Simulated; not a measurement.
System: MoPt$_{3}$, space group R-3m, 4 atoms in the primitive cell.

```cif
data_structure
_symmetry_space_group_name_H-M 'P 1'
_symmetry_Int_Tables_number 1
_cell_length_a 9.3681
_cell_length_b 9.3681
_cell_length_c 9.3681
_cell_angle_alpha 17.191
_cell_angle_beta 17.191
_cell_angle_gamma 17.191
_cell_volume 62.66
loop_
_atom_site_label
_atom_site_type_symbol
_atom_site_fract_x
_atom_site_fract_y
_atom_site_fract_z
_atom_site_occupancy
Pt1 Pt 0.25326 0.25326 0.25326 1
Pt2 Pt 0.50000 0.50000 0.50000 1
Pt3 Pt 0.74674 0.74674 0.74674 1
Mo1 Mo 0.00000 0.00000 0.00000 1
```

r2SCAN, all-electron LAPW, no spin polarisation, no spin-orbit coupling, 11×11×11 k mesh, Fermi-Dirac smearing of 0.05 eV.

Predict the main features of the band structure. The path is Γ–L–B1.

A metal: bands cross the Fermi level along this path. Bands cross the Fermi level on every line of the path. At L the nearest levels lie 0.16 eV below and 0.36 eV above the Fermi level.

Spin-orbit coupling is left out, which matters for Pt. The cell is at −6 GPa in this functional. The cell comes from a database of computed structures, and whether it is the stable form of this composition wasn't checked. Bands are joined in order of energy, so crossings between the computed points show as kinks or gaps. In reduced coordinates of the cell that was run, L is (0.5, 0, 0) and B1 is (0.5, 0.172, −0.172).

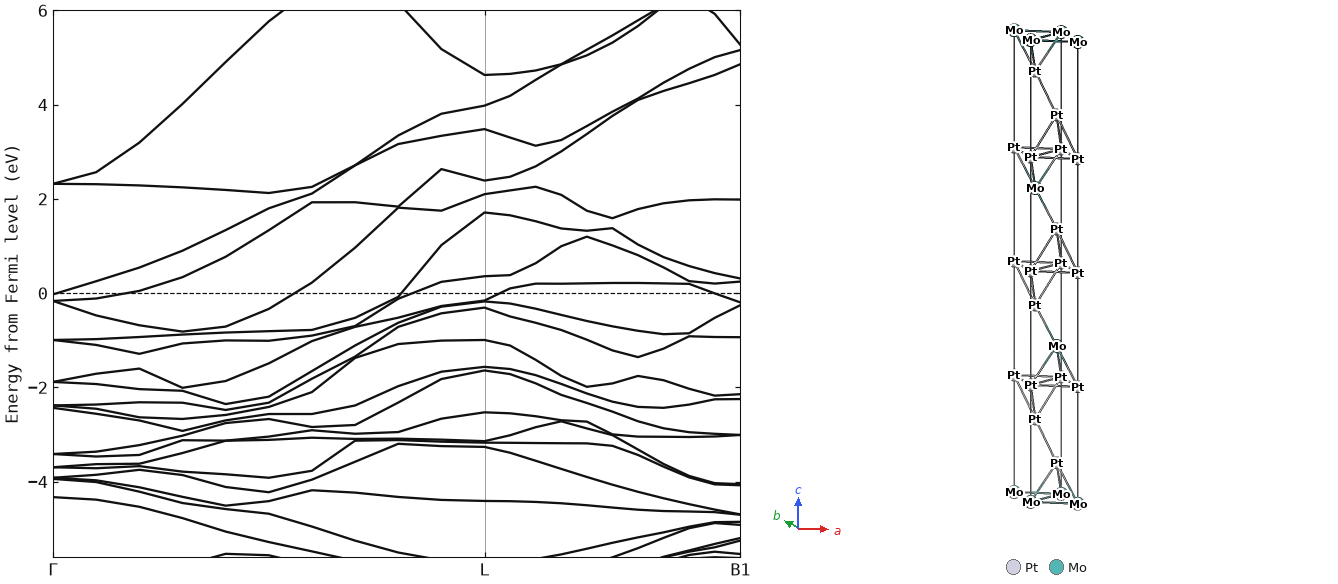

Band structure, beside the structure. Energies are counted from the Fermi level.

Timing: the r2SCAN band structure behind this (4 atoms in its input) needed 2.3 min of wall time on 2 threads of AMD EPYC 7R43 (Zen 3), with a peak memory of 1.9 GiB. The command was `dft run input.yaml --threads 2 --pin off --max-ram 8192MiB --backend cpu --events-out ev --progress --plain --runs-dir out`. The host was shared, so the time is rough. The program was a development build.
